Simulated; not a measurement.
# What SnTe (F-43m) distorts into

Wanted: the energy along a soft mode of SnTe (F-43m) and the structure at the end.

Main program and level: unnamed code; DFT PBEsol, scalar-relativistic, plane waves, PAW; PAW set soft_1.

## Step 1: Set-up

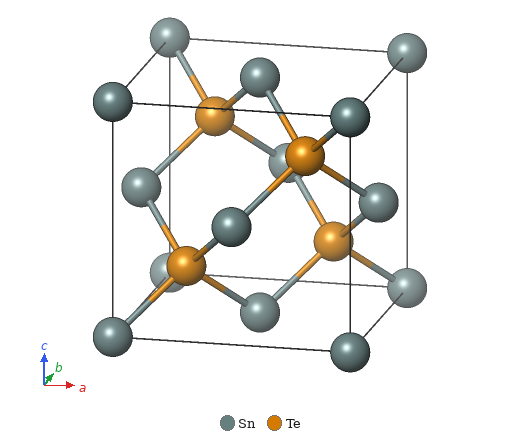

Start, viewed slightly off an axis; tin teal, tellurium orange. This picture shows the conventional cell, with its axes. Bonds to atoms that aren't drawn are left out. Some periodic images of atoms are drawn too.

Structure file:

```cif
data_structure
_symmetry_space_group_name_H-M 'P 1'
_symmetry_Int_Tables_number 1
_cell_length_a 5.0087
_cell_length_b 5.0087
_cell_length_c 5.0087
_cell_angle_alpha 60.000
_cell_angle_beta 60.000
_cell_angle_gamma 60.000
_cell_volume 88.85
loop_
_atom_site_label
_atom_site_type_symbol
_atom_site_fract_x
_atom_site_fract_y
_atom_site_fract_z
_atom_site_occupancy
Sn1 Sn 0.00000 0.00000 0.00000 1
Te2 Te 0.75000 0.75000 0.75000 1
```

## Step 2: The dispersion

The cell comes from relaxations at this level that are not shown. Stability and thermal properties need the whole zone. Linear response on a 4×4×4 q mesh gives force constants as far as a supercell of that size would.

Input file input.yaml:

```yaml
crystal:
  lattice:
    - [0.0, 3.5416960247, 3.5416960247]
    - [3.5416960247, 0.0, 3.5416960247]
    - [3.5416960247, 3.5416960247, 0.0]
  atoms:
    - { symbol: Sn, position: [0.0, 0.0, 0.0] }
    - { symbol: Te, position: [0.75, 0.75, 0.75] }
kpoints:
  mp_grid: { grid: [12, 12, 12] }
hamiltonian:
  xc: pbesol
  pseudopotentials: { kind: paw, paw: { folder: soft_1 }, xc_functional: pbe }
scf:
  occupations: { method: methfessel_paxton, width: 0.2 }
output:
  eigenvalues: true
phonons:
  method: dfpt
  qmesh: [4, 4, 4]
  temperatures: { t_max: 1000, t_step: 50 }
  qpath:
    path:
      - [[0.0, 0.0, 0.0], [-0.5, -0.5, 0.0], [-0.375, -0.375, 0.25]]
      - [[-0.375, 0.0, 0.375], [0.0, 0.0, 0.0], [0.0, 0.0, 0.5], [-0.5, -0.25, 0.25], [-0.5, -0.5, 0.0]]
    npoints: 10
```

Command:

```bash
dft run input.yaml --threads 4 --pin off --max-ram 10240MiB --backend cpu --events-out ev --progress --plain --runs-dir out
```

Numbers of over 12 decimals in the logs are rounded to 6 here.

Log:

```text
Warning: phonons: the dynamical matrix that this run interpolates holds no multipole term above the dipole-dipole one, and a site of this crystal is no centre of inversion, so its interpolated transverse optical and acoustic branches and sound speeds can stay off near Gamma, and the density of states and the thermodynamics with them. What a run solves at a wave vector of phonons.qpoints, Gamma apart, where the deck admits one, is free of this, and under fd what a larger phonons.supercell samples
Engine: dft, x86_64-unknown-linux-gnu
Pseudopotentials: kind: paw
Pseudopotential: Sn, paw, valence charge 14, recommended cutoff 420 eV (normal), soft_1/Sn.paw
Pseudopotential: Te, paw, valence charge 16, recommended cutoff 420 eV (normal), soft_1/Te.paw
Functional definition: PBEsol
  exchange = pbesol_x
  correlation = pbesol_c
Crystal: 2 atoms, lattice volume = 88.851 Å³
Basis set: ecut = 420 eV, 1807 PW (Γ), exchange–correlation on 72×72×72 points (8 copies of the dense FFT grid, shifted against one another)
Bands: 19, of which v1, the nominal top of the filled ones, is band 15 counted from 1 (14 counted from 0)
Symmetry: 24 space group operations
k-points: 72 of 1728 (time reversal used)
Non-local potential: Sn, projectors of the file, l = 0: 2, l = 1: 2, l = 2: 2, l = 3: 1
Non-local potential: Te, projectors of the file, l = 0: 2, l = 1: 2, l = 2: 2, l = 3: 1
PAW form: soft (Blöchl's): semilocal exchange-correlation on the pseudo side does not see the compensation charge
PAW frozen core: Sn, regenerated for the run's functional, and the local potential with it (the file was generated under x = pbe(κ = 0.804, μ = 0.219515), c = pbe(β = 0.066725))
PAW frozen core: Te, regenerated for the run's functional, and the local potential with it (the file was generated under x = pbe(κ = 0.804, μ = 0.219515), c = pbe(β = 0.066725))
PAW one-centre angular grid: Sn, 590 points (default); XC on 64 Gauss nodes
PAW one-centre angular grid: Te, 590 points (default); XC on 64 Gauss nodes
Initial density: superposition of atomic densities (chi_scale 0.1, normalization cell, long waves kept (reshape's long-wave potential 0.00 eV rms))
Initial wavefunctions: pseudopotential atomic-orbital guess
Functional: x = pbesol(κ = 0.804, μ = 0.123457), c = pbesol(β = 0.046)
SCF iter   1: F=—  HF=-12851.340331 eV  |F-HF|=—  |Δ(HF+E_count)|=         —  Δρ=1.17e-2  dr2=2.21e-1  ethr=3.10e-3  ⟨swp⟩=6.8  Hψ=7310  notcnv=0
preconditioner: auto → Kerker (q_TF=auto, 2.277 Å⁻¹)  [metal: Δε(μ)=0.160 eV  Ē_g=8.044 eV  σ=0.200 eV  W_gap=0.49  n_scr=14 (ndim 8)  ℏωp=12.5 eV  f_vac=0.139  D(μ)=0.20/eV (n_scr^D=0)]
SCF iter   2: F=—  HF=-12851.312498 eV  |F-HF|=—  |Δ(HF+E_count)|=   2.78e-2  S|Δr|=    0.00e0  Δρ=7.86e-3  dr2=1.07e-1  ethr=7.36e-4  ⟨swp⟩=1.0  Hψ=1944  notcnv=0
SCF iter   3: F=—  HF=-12851.288902 eV  |F-HF|=—  |Δ(HF+E_count)|=   2.36e-2  S|Δr|=    0.00e0  Δρ=1.68e-3  dr2=5.69e-3  ethr=3.57e-4  ⟨swp⟩=2.0  Hψ=1521  notcnv=0
SCF iter   4: F=—  HF=-12851.291608 eV  |F-HF|=—  |Δ(HF+E_count)|=   2.71e-3  S|Δr|=    0.00e0  Δρ=9.42e-4  dr2=1.55e-3  ethr=1.90e-5  ⟨swp⟩=2.0  Hψ=2088  notcnv=0
SCF iter   5: F=—  HF=-12851.292505 eV  |F-HF|=—  |Δ(HF+E_count)|=   8.97e-4  S|Δr|=    0.00e0  Δρ=4.09e-4  dr2=4.07e-4  ethr=5.18e-6  ⟨swp⟩=2.0  Hψ=2028  notcnv=0
SCF iter   6: F=—  HF=-12851.293196 eV  |F-HF|=—  |Δ(HF+E_count)|=   6.91e-4  S|Δr|=    0.00e0  Δρ=1.49e-4  dr2=2.55e-5  ethr=1.36e-6  ⟨swp⟩=2.0  Hψ=1745  notcnv=0
SCF iter   7: F=—  HF=-12851.293285 eV  |F-HF|=—  |Δ(HF+E_count)|=   8.93e-5  S|Δr|=    0.00e0  Δρ=3.30e-5  dr2=1.79e-6  ethr=8.52e-8  ⟨swp⟩=2.0  Hψ=2109  notcnv=0
SCF iter   8: F=—  HF=-12851.293288 eV  |F-HF|=—  |Δ(HF+E_count)|=   2.24e-6  S|Δr|=    0.00e0  Δρ=1.38e-5  dr2=4.48e-7  ethr=5.97e-9  ⟨swp⟩=3.0  Hψ=2532  notcnv=0
SCF iter   9: F=—  HF=-12851.293289 eV  |F-HF|=—  |Δ(HF+E_count)|=   1.12e-6  S|Δr|=    0.00e0  Δρ=6.52e-6  dr2=1.01e-7  ethr=1.49e-9  ⟨swp⟩=2.4  Hψ=2024  notcnv=0
SCF iter  10: F=—  HF=-12851.293289 eV  |F-HF|=—  |Δ(HF+E_count)|=   8.21e-8  S|Δr|=    0.00e0  Δρ=2.93e-6  dr2=1.34e-8  ethr=3.36e-10  ⟨swp⟩=2.5  Hψ=2252  notcnv=0
SCF iter  11: F=—  HF=-12851.293289 eV  |F-HF|=—  |Δ(HF+E_count)|=   3.46e-8  S|Δr|=    0.00e0  Δρ=7.40e-7  dr2=5.49e-10  ethr=4.47e-11  ⟨swp⟩=2.0  Hψ=1755  notcnv=0
SCF iter  12: F=—  HF=-12851.293289 eV  |F-HF|=—  |Δ(HF+E_count)|=   3.03e-9  S|Δr|=    0.00e0  Δρ=1.40e-7  dr2=1.50e-11  ethr=1.83e-12  ⟨swp⟩=2.1  Hψ=1937  notcnv=0
SCF iter  13: F=-12851.293289 eV  HF=-12851.293289 eV  |F-HF|=0.00e0  |Δ(HF+E_count)|=  1.07e-10  S|Δr|=    0.00e0  Δρ=3.52e-8  dr2=9.24e-13  ethr=1.00e-12  ⟨swp⟩=8.1  Hψ=7294  notcnv=0
SCF 1 converged in 13 iterations: F = -12851.293289 eV  dr2 = 9.24e-13
  greatest PAW one-centre occupation: 0.998 electrons in one spin orbital (limit 2), on the Te atom at site 1 (counted from 0), in its partial waves of l = 2
Initial density: read from a saved state, or passed on in memory by an earlier SCF of this step, an earlier step, the calling program or the single point that the run made first
iter 1 solved again at ethr=2.70e-7 eV; its pass at ethr=3.10e-3 eV (dr2=8.11e-5 eV) is discarded
SCF iter   1: F=—  HF=-12851.293289 eV  |F-HF|=—  |Δ(HF+E_count)|=         —  Δρ=1.04e-6  dr2=6.84e-10  ethr=2.70e-7  ⟨swp⟩=3.4  Hψ=11417  notcnv=0
eigensolver tolerance schedule: the retry pair's looser diagonalisation over-reported the residual by 118519.96 of it (diagonalisation noise at an unbounded share of the residual, at the tolerance the schedule requests for it); recorded, not acted on — ethr = c·dr2/N_el stays at c = 1.0e-1
preconditioner: auto → none  [metal: Δε(μ)=0.094 eV  Ē_g=7.946 eV  σ=0.200 eV  W_gap=0.37  n_scr=14 (ndim 8)  ℏωp=12.5 eV  f_vac=0.182  D(μ)=0.42/eV (n_scr^D=0)]
SCF iter   2: F=—  HF=-12851.293289 eV  |F-HF|=—  |Δ(HF+E_count)|=   2.03e-7  S|Δr|=    0.00e0  Δρ=8.64e-7  dr2=6.26e-10  ethr=2.28e-12  ⟨swp⟩=4.0  Hψ=4294  notcnv=0
SCF iter   3: F=—  HF=-12851.293289 eV  |F-HF|=—  |Δ(HF+E_count)|=  3.49e-10  S|Δr|=    0.00e0  Δρ=4.55e-7  dr2=1.42e-10  ethr=2.09e-12  ⟨swp⟩=2.4  Hψ=2471  notcnv=0
SCF iter   4: F=—  HF=-12851.293289 eV  |F-HF|=—  |Δ(HF+E_count)|=  6.91e-11  S|Δr|=    0.00e0  Δρ=2.93e-7  dr2=5.71e-11  ethr=1.00e-12  ⟨swp⟩=1.0  Hψ=1368  notcnv=0
SCF iter   5: F=—  HF=-12851.293289 eV  |F-HF|=—  |Δ(HF+E_count)|=  3.27e-11  S|Δr|=    0.00e0  Δρ=1.77e-7  dr2=1.99e-11  ethr=1.00e-12  ⟨swp⟩=1.0  Hψ=1368  notcnv=0
SCF iter   6: F=-12851.293289 eV  HF=-12851.293289 eV  |F-HF|=1.09e-11  |Δ(HF+E_count)|=  3.64e-12  S|Δr|=    0.00e0  Δρ=1.04e-7  dr2=6.72e-12  ethr=1.00e-12  ⟨swp⟩=3.9  Hψ=4131  notcnv=0
SCF 2 converged in 6 iterations: F = -12851.293289 eV  dr2 = 6.72e-12
phonons: the bands overlap, so this run is a metal and interpolates without the dipole-dipole term. If the crystal is really an insulator or semiconductor, its LO-TO splitting is missing
NSCF: frozen V_eff on 72 k-points
WARN: eigensolver did not converge in 28 slots of this pass, the one above among them; of largest residual over every band (k=15): 1 band(s) unlocked (lowest unlocked band 18, counted from 0; max residual 5.39e-4 eV among the unlocked bands, 5.39e-4 eV over every band); of lowest unlocked band (k=4): band 18
NSCF: frozen V_eff on 163 k-points
DFPT response loops at q = (0, 0, 0) (fractional): preconditioner auto → none (partly filled bands, converged f_vac=0.182); β = 0.50; Broyden in place of MSR1
NSCF: frozen V_eff on 1872 k-points
DFPT response loops at q = (0, 0, 0.25) (fractional): mixed as the last ones told, above
NSCF: frozen V_eff on 952 k-points
DFPT response loops at q = (0, 0, -0.5) (fractional): mixed as the last ones told, above
NSCF: frozen V_eff on 1020 k-points
DFPT response loops at q = (0, 0.25, 0.25) (fractional): mixed as the last ones told, above
NSCF: frozen V_eff on 3456 k-points
DFPT response loops at q = (0, 0.25, -0.5) (fractional): mixed as the last ones told, above
NSCF: frozen V_eff on 1872 k-points
DFPT response loops at q = (0, 0.25, -0.25) (fractional): mixed as the last ones told, above
NSCF: frozen V_eff on 560 k-points
DFPT response loops at q = (0, -0.5, -0.5) (fractional): mixed as the last ones told, above
NSCF: frozen V_eff on 1020 k-points
DFPT response loops at q = (0.25, -0.5, -0.25) (fractional): mixed as the last ones told, above
SCF converged after 13 iterations
Stability not checked: this state was not tested for a lower state beside it, because cold or Methfessel-Paxton smearing, or corrected tetrahedra, fill the levels in a way that the test cannot read (fill_not_monotonic; see scf.lower_state_search)
Free energy (F): -12851.293289 eV
Harris-Foulkes:  -12851.293289 eV  (|F-HF|=0.00e0)
Internal energy: -12851.294295 eV  (E = F + TS)
E sigma→0 (E₀):  -12851.293541 eV
Entropy (-TS):   0.001006 eV (0.503 meV/atom)
Fermi energy:    5.502435 eV
--- Per-component energies (eV) ---
  E_band       = -470.804284
  E_kinetic    = 338.232066
  E_local      = -3475.636064  (includes V_loc(G=0)·N_el)
  E_nonlocal   = 215.512176
  E_hartree    = 1674.454670
  E_xc         = -245.267321
  E_vxc        = -180.741757  (∫ρ·V_xc dr)
  E_paw        = -8887.655921  (= ΣΔE_a)
  E_vpaw       = -717.080414  (= ΣTr[D̂ρ^β])
  E_aug_tail   = 0.000374  (compensation charges beyond the density's cutoff)
  E_ewald      = -2471.593926
  E_core_change = 0.659651  (= ΣΔE_core)
  E_smearing   = 0.001006  (= −TS)
  E_closure    = 0.000000  (closes the sum)
  Σ components = -12851.293289   (vs F -12851.293289, Δ=0.00e0)
--- Band table (eV; the first three rows and the last of 72) ---
  k-point 0: bands = [... 11 lower, 0.4236, 3.4150, 3.4150, 3.4150, 6.4332, 6.4332, 6.4332, 9.4417]
  k-point 1: bands = [... 11 lower, 0.2390, 3.3644, 3.3644, 3.4805, 6.4767, 6.5163, 6.5163, 9.6924]
  k-point 2: bands = [... 11 lower, -0.2078, 3.2384, 3.2384, 3.5609, 6.7137, 6.7236, 6.7236, 10.2786]
  k-point 71: bands = [... 11 lower, -2.0572, 1.8257, 1.9215, 5.5871, 6.8575, 7.6497, 8.5970, 10.8416]
--- Phonons (Γ-DFPT): 2 representative perturbations + reference (Σ response iterations 6) ---
  ASR residual: 4.931e-5 → 0.000e0 eV/Å²; symmetrization residual: 2.587e-5 eV/Å²
  ASR residual per site (eV/Å²): 4.93e-5 2.55e-5
  Γ frequencies (cm⁻¹): 0.00 0.00 0.00 108.38 108.38 108.38
--- Phonons (arbitrary-q DFPT): 8 irreducible q on the 4×4×4 mesh ---
  q = [0.0000, 0.0000, 0.0000] (star 1, of the zone-centre solve; hermiticity 1.95e-5, symmetrization 1.38e-11): -0.00 -0.00 0.00 108.38 108.38 108.38
  q = [0.0000, 0.0000, 0.2500] (star 8, 2 solved perturbations on 936 of 1728 k-point pairs; hermiticity 9.84e-6, symmetrization 7.88e-12): -15.30 -15.30 33.68 106.62 106.62 118.69
  q = [0.0000, 0.0000, -0.5000] (star 4, 2 solved perturbations on 476 of 1728 k-point pairs; hermiticity 4.20e-6, symmetrization 6.20e-12): -14.69 -14.69 60.33 105.47 105.47 116.39
  q = [0.0000, 0.2500, 0.2500] (star 6, 4 solved perturbations in 1608 linear systems a pass and spin channel, the states on 510 of 1728 k-point pairs; hermiticity 1.43e-5, symmetrization 2.29e-12): -34.68 -34.68 53.75 97.67 97.67 116.30
  q = [0.0000, 0.2500, -0.5000] (star 24, 4 solved perturbations in 5328 linear systems a pass and spin channel, the states on 1728 of 1728 k-point pairs; hermiticity 8.34e-6, symmetrization 6.85e-12): -25.90 -25.65 74.63 94.08 94.79 110.19
  q = [0.0000, 0.2500, -0.2500] (star 12, 4 solved perturbations in 2892 linear systems a pass and spin channel, the states on 936 of 1728 k-point pairs; hermiticity 1.89e-5, symmetrization 1.07e-11): -33.22 -14.71 60.86 98.77 102.70 111.70
  q = [0.0000, -0.5000, -0.5000] (star 3, 4 solved perturbations in 886 linear systems a pass and spin channel, the states on 280 of 1728 k-point pairs; hermiticity 5.76e-6, symmetrization 3.66e-12): -36.09 -36.09 79.35 79.35 88.64 90.47
  q = [0.2500, -0.5000, -0.2500] (star 6, 4 solved perturbations in 1544 linear systems a pass and spin channel, the states on 510 of 1728 k-point pairs; hermiticity 3.69e-6, symmetrization 7.21e-12): -35.58 -8.29 83.35 88.86 91.38 101.37
  sum rule: each row above includes the acoustic sum rule's correction from the zone centre's row sums; it moved no ω² by more than (0.34 cm⁻¹)²
  mesh force constants: q→R imaginary residual 4.57e-18; ASR residual 4.931e-5 → 0.000e0 eV/Å²; symmetrization residual 8.882e-16 eV/Å²
  interpolated dispersion: 62 rows × 6 modes
  density of states and harmonic sums: on the 16×16×16 q-mesh, interpolated from the force constants of a 4×4×4 supercell (no non-analytic term)
  largest difference from the sums on the solved wave vectors: F 4.28e-3 eV, S 5.61e-6 and C_V 1.33e-6 eV/K
  zero-point energy: 0.022943 eV/cell   skipped modes (ω ≤ 0): 291, of them read as no rigid motion or as one in doubt: 288 (2.000e0 modes/cell left out, lowest -37.22 cm⁻¹)   left out of the sums: 3.33e-1 of the cell's modes: C_V's classical limit lies that fraction below 3 k_B per atom; for a crystal, a wire or a layer, F and S can be off by more, and a phonons.interpolated_qmesh denser along its periods is the remedy for the sampling
```

Wall time 7.4 min (4 threads of Intel Xeon 6975P-C (Granite Rapids), shared host); peak memory 6 GiB; 26 min of CPU time.

In the SCF lines HF is the Harris–Foulkes energy and dr2 the Hartree energy of the density residual, in eV; the loop may stop once dr2 is under the threshold and the program's other checks hold. Hψ counts applications of the Hamiltonian.

This step gave:

```
volume per atom                                         : 44.43 Å³
gap on the k-mesh                                       : 0 eV
sum-rule residual before enforcement                    : 4.93e-5 eV/Å²
lowest frequency on the path                            : -37.36 cm⁻¹
point group                                             : -43m
highest frequency on the path or at a solved wavevector : 119.6 cm⁻¹
highest optical mode at the zone centre (no LO-TO term) : 108.4 cm⁻¹
lowest optical zone-centre mode                         : 108.4 cm⁻¹
lowest mode on the q mesh (acoustic modes at Γ apart)   : -36.09 cm⁻¹
```

Frequencies (cm⁻¹) solved at each irreducible wavevector; negative means imaginary. Frequencies by wavevector, by row:

| q in reciprocal lattice units | star | mode 1 | mode 2 | mode 3 | mode 4 | mode 5 | mode 6 |
| --- | --- | --- | --- | --- | --- | --- | --- |
| 0 0 0 | 1 | 0 | 0 | 0 | 108.4 | 108.4 | 108.4 |
| 0 0 0.25 | 8 | -15.3 | -15.3 | 33.7 | 106.6 | 106.6 | 118.7 |
| 0 0 -0.5 | 4 | -14.7 | -14.7 | 60.3 | 105.5 | 105.5 | 116.4 |
| 0 0.25 0.25 | 6 | -34.7 | -34.7 | 53.8 | 97.7 | 97.7 | 116.3 |
| 0 0.25 -0.5 | 24 | -25.9 | -25.6 | 74.6 | 94.1 | 94.8 | 110.2 |
| 0 0.25 -0.25 | 12 | -33.2 | -14.7 | 60.9 | 98.8 | 102.7 | 111.7 |
| 0 -0.5 -0.5 | 3 | -36.1 | -36.1 | 79.3 | 79.3 | 88.6 | 90.5 |
| 0.25 -0.5 -0.25 | 6 | -35.6 | -8.3 | 83.3 | 88.9 | 91.4 | 101.4 |

Interpolated from a 4×4×4 q mesh. Phonon branches along the path, in cm⁻¹:

| point | branch 1 | branch 2 | branch 3 | branch 4 | branch 5 | branch 6 |
| --- | --- | --- | --- | --- | --- | --- |
| Γ | 0 | 0 | 0 | 108 | 108 | 108 |
| X | -36 | -36 | 79 | 79 | 89 | 90 |
| U | -29 | -24 | 82 | 90 | 90 | 103 |
| jump to K | -29 | -24 | 82 | 90 | 90 | 103 |
| Γ | 0 | 0 | 0 | 108 | 108 | 108 |
| L | -15 | -15 | 60 | 106 | 106 | 116 |
| W | -36 | -8 | 83 | 89 | 91 | 101 |
| X | -36 | -36 | 79 | 79 | 89 | 90 |

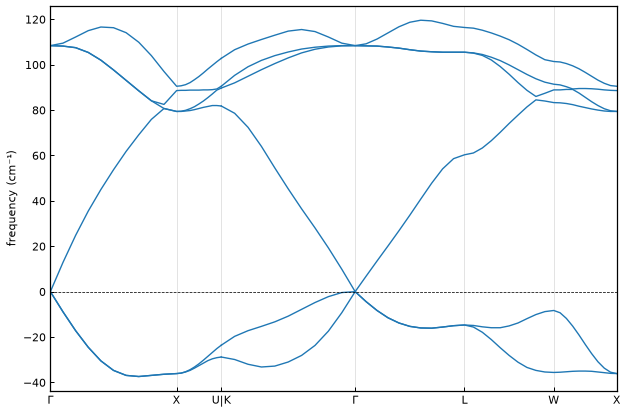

Phonon branches along the path.

Symmetry leaves 8 wavevectors to solve. The lowest mode among them, the acoustic zeros apart, lies at q = (0, -0.5, -0.5) and is imaginary, 36.1i cm⁻¹, so the energy falls along it.

## Step 3: The mode frozen in, largest atomic shift 0 Å

The mode followed lies at q = (0, -0.5, -0.5) with frequency 36.1i cm⁻¹ and is 2-fold degenerate, the softest among the wavevectors solved. At small amplitude the distorted cell has space group no. 20 by a symmetry search on the positions. The undistorted cell that holds it gives the zero of energy on the same k mesh.

System of this step: SnTe. The structure is cubic, space group F-43m (No. 216). Conventional cell: a = 7.083 Å, b = 7.083 Å, c = 7.083 Å, α = 90.00°, β = 90.00°, γ = 90.00°. Nearest to Sn lie 4 Te at 3.07 Å. Nearest to Te lie 4 Sn at 3.07 Å. Farther neighbours and most contacts between anions are not listed.

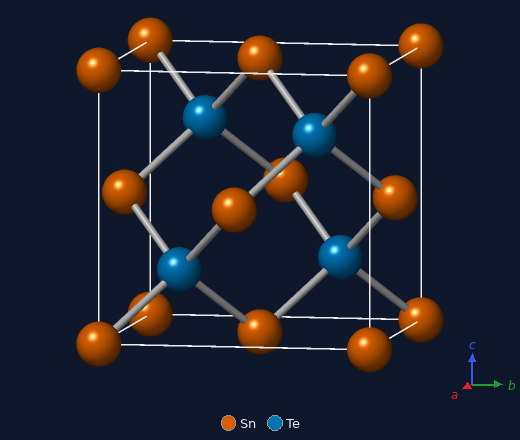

The cell of this step (tin orange, tellurium blue). Bonds to atoms that aren't drawn are left out. Some periodic images of atoms are drawn too.

input.yaml, the sections that differ from step 2:

```yaml
crystal:
  lattice:
    - [0.0, -3.5416960247, -3.5416960247]
    - [0.0, 3.5416960247, -3.5416960247]
    - [7.0833920494, 0.0, 0.0]
  atoms:
    - { symbol: Sn, position: [0.5, 0.5, 0.5] }
    - { symbol: Sn, position: [0.0, 0.0, 0.0] }
    - { symbol: Te, position: [0.0, 0.5, 0.25] }
    - { symbol: Te, position: [0.5, 0.0, 0.75] }
kpoints:
  mp_grid: { grid: [8, 8, 6] }
output:
  forces: true
  stress: true
  eigenvalues: true
# hamiltonian, scf: as in step 2
# phonons: removed
```

Log:

```text
[...]
Crystal: 4 atoms, lattice volume = 177.703 Å³
Basis set: ecut = 420 eV, 3531 PW (Γ), exchange–correlation on 72×72×96 points (8 copies of the dense FFT grid, shifted against one another)
Bands: 36, of which v1, the nominal top of the filled ones, is band 30 counted from 1 (29 counted from 0)
Symmetry: 16 space group operations
[...]
k-points: 60 of 384 (time reversal used)
[...]
k-point 0: bands = [... 26 lower, 3.4143, 3.4143, 3.4143, 4.7479, 5.4389, 6.4330, 6.4330, 6.4331, ... 2 higher]
  k-point 1: bands = [... 26 lower, 3.2783, 3.2783, 3.6489, 4.7490, 5.4863, 6.2725, 6.6484, 6.6484, ... 2 higher]
  k-point 2: bands = [... 26 lower, 2.9694, 2.9694, 4.1414, 4.7282, 5.5825, 5.9597, 7.1915, 7.1915, ... 2 higher]
  k-point 59: bands = [... 26 lower, 1.9210, 1.9210, 5.5865, 5.5865, 6.8573, 6.8573, 7.6492, 7.6492, ... 2 higher]
[key lines of the parts left out:]
SCF converged after 10 iterations
Free energy (F): -25702.588463 eV
Fermi energy:    5.495304 eV
P = ⅓ Tr σ = -0.0051 GPa (-0.051 kbar)
```

It took 4.3 s on 4 threads; peak memory 0.62 GiB; 16 s of CPU time.

Numbers from this step:

```yaml
pressure: -0.005141 GPa
energy_from_the_undistorted_cell: 0 meV/atom
```

The run ends at a pressure of -0.01 GPa.

(Continued in part 2 of 3.)

[Logs are printed without paths, hosts, clocks, repeated set-up lines and the standing remarks that a program may print on its own settings, such as how far it seeks lower states.]

[Hosts, paths, dates, database ids (printed as entryN), source tags and the programs' standing remarks are cut or masked in the printed files.]
